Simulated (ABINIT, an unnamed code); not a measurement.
# A GW run on Rb3Sb (Fm-3m) in ABINIT, with inputs changed

Aim: change inputs of a GW run on Rb3Sb (Fm-3m) and see what moves.

Calculated with ABINIT 10.8.3; LDA and many-body steps on it, plane waves.

## Step 1: Starting point

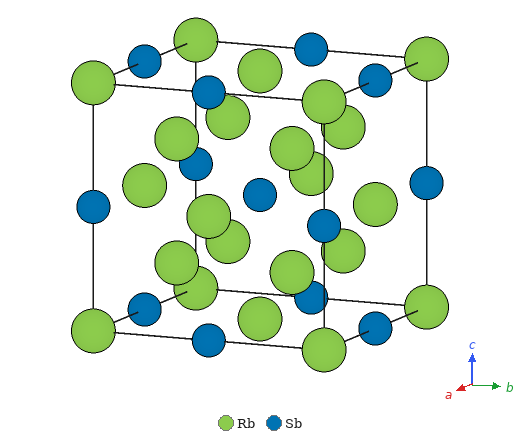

Start, viewed slightly off an axis; rubidium green, antimony blue. This picture shows the conventional cell, with its axes. Some periodic images of atoms are drawn too.

The cell and positions are those that the Materials Project relaxed with its own functionals (PBE, PBE+U or r2SCAN), kept fixed. Spin-orbit coupling is left out unless a step names it.

## Step 2: Screening, 2×2×2 mesh, 140 bands, screening to 114.3 eV

This step: ABINIT 10.8.3; RPA screening on LDA, plane waves, norm-conserving pseudopotentials.

The RPA dielectric matrix is built and inverted for each q.

The input, run.abi:

```
acell 3*1.0 Angstrom
rprim 
  -0.000000000000 4.431586290100 4.431586290100
  4.431586290100 -0.000000000000 4.431586290100
  4.431586290100 4.431586290100 -0.000000000000
ntypat 2
znucl 37 51
natom 4
typat 1 1 1 2
xred 
  0.000000000000 -0.000000000000 0.000000000000
  0.750000000000 0.750000000000 0.750000000000
  0.250000000000 0.250000000000 0.250000000000
  0.500000000000 0.500000000000 0.500000000000
pp_dirpath "pseudos"
pseudos "Rb.upf, Sb.upf"
ecut 40
ngkpt 2 2 2
nshiftk 1
shiftk 0 0 0
kptopt 1
chksymbreak 0
istwfk *1
occopt 1
irdwfk 1
optdriver 3
nband 140
ecuteps 4.2
inclvkb 2
awtr 1
symchi 1
indata_prefix "in"
outdata_prefix "out"
tmpdata_prefix "tmp"
```

Run with:

```bash
$ OMP_NUM_THREADS=1 mpirun -n 4 abinit run.abi > log
```

The log of the run:

```text
.Version 10.8.3 of ABINIT. v10.8.2 released Aug 2026.

 Symmetries : space group Fm -3 m (#225); Bravais cF (face-center cubic)
[... echo of the input left out ...]
== DATASET  1 ==================================================================
-   mpi_nproc: 4, omp_nthreads: 1 (-1 if OMP is not activated)

--- !DatasetInfo
iteration_state: {dtset: 1, }
dimensions: {natom: 4, nkpt: 3, mband: 140, nsppol: 1, nspinor: 1, nspden: 1, mpw: 14211, }
cutoff_energies: {ecut:  40.0, pawecutdg:  -1.0, }
electrons: {nelect:   5.00000000E+01, charge:   0.00000000E+00, occopt:   1.00000000E+00, tsmear:   1.00000000E-02, }

 SCREENING: Calculation of the susceptibility and dielectric matrices

 Based on a program developped by R.W. Godby, V. Olevano, G. Onida, and L. Reining.
 Incorporated in ABINIT by V. Olevano, G.-M. Rignanese, and M. Torrent.
.Using double precision arithmetic ; gwpc =  8

[... cell and pseudopotentials left out ...]
--------------------------------------------------------------------------------

 ==== K-mesh for the wavefunctions ====
 Number of points in the irreducible wedge :     3
[... list of points left out ...]
 Together with 48 symmetry operations and time-reversal symmetry
 yields     8 points in the full Brillouin Zone.

 ==== Q-mesh for the screening function ====
 Number of points in the irreducible wedge :     3
[... list of points left out ...]
 Together with 48 symmetry operations and time-reversal symmetry
 yields     8 points in the full Brillouin Zone.

 setmesh: FFT mesh size selected  =    45x   45x   45
          total number of points  =        91125

 vcoul_init : cutoff-mode = AUXILIARY_FUNCTION
 q-points for optical limit:   1
     1)      0.000010    0.000020    0.000030

- screening: taking advantage of time-reversal symmetry
- Maximum band index for partially occupied states nbvw = 25
- Remaining bands to be divided among processors   nbcw = 115
- Number of bands treated by each node ~28

 Number of electrons calculated from density =   50.0000; Expected =   50.0000
 average of density, n =  0.042566
 r_s =    1.7767
 omega_plasma =   19.9016 [eV]

 calculating chi0 at frequencies [eV] :
  1    0.000000E+00    0.000000E+00
  2    0.000000E+00    1.990162E+01

--------------------------------------------------------------------------------
  q-point number  1        q = ( 0.000000, 0.000000, 0.000000) [r.l.u.]
--------------------------------------------------------------------------------
[... chi0 elements left out ...]
 For q-point:  0.000010 0.000020 0.000030
  dielectric constant = 114.2842
  dielectric constant without local fields = 135.8946

  Average fulfillment of the sum rule on Im[epsilon] for q-point    1 :     56.62  [%]
[... wings left out ...]
  q-point number  2        q = ( 0.500000, 0.000000, 0.000000) [r.l.u.]
--------------------------------------------------------------------------------
[... chi0 elements left out ...]
  Average fulfillment of the sum rule on Im[epsilon] for q-point    2 :     61.70  [%]

 [... 1 further q-points ...]
```

The job ended after 49 s (4 MPI ranks of Intel Xeon Platinum 8259CL at 2.50GHz (Skylake/Cascade Lake), shared host; peak memory 1.8 GiB).

Numbers from this step:

```yaml
eps_infinity_with_local_fields_on_this_mesh_along_the_program_s_q_direction: 114.3
the_same_without_local_fields: 135.9
plasma_frequency: 19.90 eV
plane_waves_in_the_screening_matrix: 531
```

Local fields lower ε∞ by 16 %. The value itself is an artefact of the mesh, where one narrow direct gap carries too much weight.

## Step 3: Base

The self-energy is evaluated for the states that the input lists, and the levels follow from it, in one-shot runs by the linearised quasiparticle equation.

This step: G0W0 on LDA, plane waves, norm-conserving pseudopotentials.

Edit run.abi of step 2 so:

```diff
@@ -25,8 +25,17 @@
 irdwfk 1
-optdriver 3
+optdriver 4
 nband 140
+gwcalctyp 0
+ecutsigx 40
+symsigma 1
+nkptgw 2
+kptgw 
+  0.5000000000 0.5000000000 0.0000000000
+  0.0000000000 0.0000000000 0.0000000000
+bdgw 
+  24 27
+  23 28
 ecuteps 4.2
-inclvkb 2
-awtr 1
-symchi 1
+irdscr 1
+ppmodel 1
 indata_prefix "in"
```

The log of the run:

```text
.Version 10.8.3 of ABINIT. v10.8.2 released Aug 2026.

 Symmetries : space group Fm -3 m (#225); Bravais cF (face-center cubic)
[... echo of the input left out ...]
== DATASET  1 ==================================================================
-   mpi_nproc: 4, omp_nthreads: 1 (-1 if OMP is not activated)

--- !DatasetInfo
iteration_state: {dtset: 1, }
dimensions: {natom: 4, nkpt: 3, mband: 140, nsppol: 1, nspinor: 1, nspden: 1, mpw: 14211, }
cutoff_energies: {ecut:  40.0, pawecutdg:  -1.0, }
electrons: {nelect:   5.00000000E+01, charge:   0.00000000E+00, occopt:   1.00000000E+00, tsmear:   1.00000000E-02, }

 SIGMA: Calculation of the GW corrections

 Based on a program developped by R.W. Godby, V. Olevano, G. Onida, and L. Reining.
 Incorporated in ABINIT by V. Olevano, G.-M. Rignanese, and M. Torrent.
.Using double precision arithmetic ; gwpc =  8

[... cell and pseudopotentials left out ...]
--------------------------------------------------------------------------------

 ==== K-mesh for the wavefunctions ====
 Number of points in the irreducible wedge :     3
[... list of points left out ...]
 Together with 48 symmetry operations and time-reversal symmetry
 yields     8 points in the full Brillouin Zone.

 ==== Q-mesh for screening function ====
 Number of points in the irreducible wedge :     3
[... list of points left out ...]
 Together with 48 symmetry operations and time-reversal symmetry
 yields     8 points in the full Brillouin Zone.

 vcoul_init : cutoff-mode = AUXILIARY_FUNCTION
 q-points for optical limit:   1
     1)      0.000010    0.000020    0.000030
 setmesh: FFT mesh size selected  =    72x   72x   72
          total number of points  =       373248

 Number of electrons calculated from density =   50.0000; Expected =   50.0000
 average of density, n =  0.042566
 r_s =    1.7767
 omega_plasma =   19.9016 [eV]

 === KS Band Gaps ===
  >>>> For spin  1
   Minimum direct gap =   0.4401 [eV], located at k-point      :   0.0000  0.0000  0.0000
   Fundamental gap    =   0.2743 [eV], Top of valence bands at :   0.5000  0.5000  0.0000
                                       Bottom of conduction at :   0.0000  0.0000  0.0000
 SIGMA fundamental parameters:
 PLASMON POLE MODEL  1
 number of plane-waves for SigmaX                14211
 number of plane-waves for SigmaC and W            531
 number of plane-waves for wavefunctions         14211
 number of bands                                   140
 number of independent spin polarizations            1
 number of spinorial components                      1
 number of k-points in IBZ                           3
 number of q-points in IBZ                           3
 number of symmetry operations                      48
 number of k-points in BZ                            8
 number of q-points in BZ                            8
 number of frequencies for dSigma/dE                 9
 frequency step for dSigma/dE [eV]                0.25
 number of omega for Sigma on real axis              0
 max omega for Sigma on real axis  [eV]           0.00
 zcut for avoiding poles [eV]                     0.10

 EPSILON^-1 parameters (SCR file):
 dimension of the eps^-1 matrix on file            531
 dimension of the eps^-1 matrix used               531
 number of plane-waves for wavefunctions         14211
 number of bands                                   140
 number of q-points in IBZ                           3
 number of frequencies                               2
 number of real frequencies                          1
 number of imag frequencies                          1

 matrix elements of self-energy operator (all in [eV])

 Perturbative Calculation

--- !SelfEnergy_ee
iteration_state: {dtset: 1, }
kpoint     : [   0.500,    0.500,    0.000, ]
spin       : 1
KS_gap     :    1.338
QP_gap     :    1.859
Delta_QP_KS:    0.521
data: !SigmaeeData |
     Band     E0 <VxcDFT>   SigX SigC(E0)      Z dSigC/dE  Sig(E)    E-E0       E
       24   2.139 -10.399 -11.729   1.365   0.767  -0.303 -10.372   0.027   2.165
       25   2.139 -10.399 -11.729   1.365   0.767  -0.303 -10.372   0.027   2.165
       26   3.477  -7.506  -3.439  -3.377   0.795  -0.259  -6.958   0.548   4.025
       27   3.736  -7.428  -3.218  -3.453   0.795  -0.258  -6.826   0.602   4.338

--- !SelfEnergy_ee
iteration_state: {dtset: 1, }
kpoint     : [   0.000,    0.000,    0.000, ]
spin       : 1
KS_gap     :    0.440
QP_gap     :    1.049
Delta_QP_KS:    0.609
data: !SigmaeeData |
     Band     E0 <VxcDFT>   SigX SigC(E0)      Z dSigC/dE  Sig(E)    E-E0       E
       23   1.973 -10.096 -11.368   1.326   0.768  -0.302 -10.054   0.042   2.014
       24   1.973 -10.096 -11.368   1.326   0.768  -0.302 -10.054   0.042   2.014
       25   1.973 -10.096 -11.368   1.326   0.768  -0.302 -10.054   0.042   2.014
       26   2.413  -8.104  -4.066  -3.218   0.794  -0.260  -7.453   0.651   3.064
       27   4.308  -7.531  -3.343  -3.382   0.797  -0.255  -6.889   0.642   4.950
       28   4.308  -7.531  -3.343  -3.382   0.797  -0.255  -6.889   0.642   4.950

== END DATASET(S) ==============================================================
================================================================================

 -outvars: echo values of variables after computation  --------
           etotal      0.0000000000E+00
            nband         140
             nkpt           3
          spgroup         225
 [... the other variables as echoed above ...]

 Calculation completed.
```

Elapsed: 30 s, on 4 MPI ranks; peak memory 2.1 GiB; 2 min of CPU time.

Numbers from this step:

| Item | Value |
| --- | --- |
| G0W0 gap on the points computed | 0.899 eV |
| starting gap on the mesh | 0.2743 eV |
| k of the valence top | 0.5, 0.5, 0 |
| k of the conduction bottom | 0, 0, 0 |
| Z at the valence top | 0.767 |
| Z at the conduction bottom | 0.794 |
| least direct G0W0 gap on the computed points | 1.050 eV |

The gap on the mesh goes from 0.27 eV to 0.90 eV, a correction of +0.62 eV.

[end of part 1 of 2]

[Paths, hosts, dates, memory and timing lines, banners, echoed tables and standing remarks are left out of the program output.]

[Logs are printed without paths, hosts, clocks, repeated set-up lines and the standing remarks that a program may print on its own settings, such as how far it seeks lower states.]

[Runs of the session that timed out or met a known fault of the program may be left out.]

[Hosts, paths, dates, database ids (printed as entryN), source tags and the programs' standing remarks are cut or masked in the printed files.]

[G0W0 gaps are taken among the corrected bands and points alone; a level outside them can change the order at an edge.]

[Where the unnamed code stands beside ABINIT at settings called matched, ABINIT's density can come from a denser mesh and the files from another edition; pairs whose starting gaps differed by over 0.03 eV were left out, so agreement reads better than it is.]
